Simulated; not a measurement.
# Counting the atoms in a cell of ScSi

ScSi, orthorhombic, space group Cmcm (No. 63), with a = 3.950 Å, b = 9.820 Å and c = 3.635 Å. The picture shows the structure after relaxing cell and atoms with PBEsol.

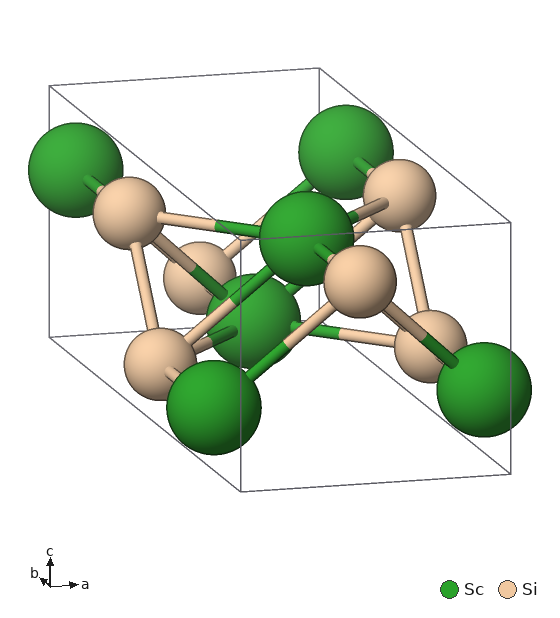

The picture shows more atoms than one cell owns: a corner is shared by eight cells, an edge by four and a face by two. That gives:

```
element      place  drawn  share of each  atoms
     Sc  on a face      4            1/2      2
     Sc     inside      2              1      2
     Si  on a face      4            1/2      2
     Si     inside      2              1      2
```

So the cell holds 4 Sc and 4 Si, which is four formula units of ScSi.

Its volume is 140.99 Å³ and the atoms in it weigh 292.16 u, so the density is 292.16 × 1.6605 / 140.99 = 3.44 g/cm³.

The run says nothing on whether this crystal structure is the stable one.

Cost of the run (cell relaxation, PBEsol, ScSi, 4 atoms, k-mesh 10×10×10, cutoff 1061.2 eV): 4 min of wall time on 4 threads of AMD EPYC (Zen 3), shared host.
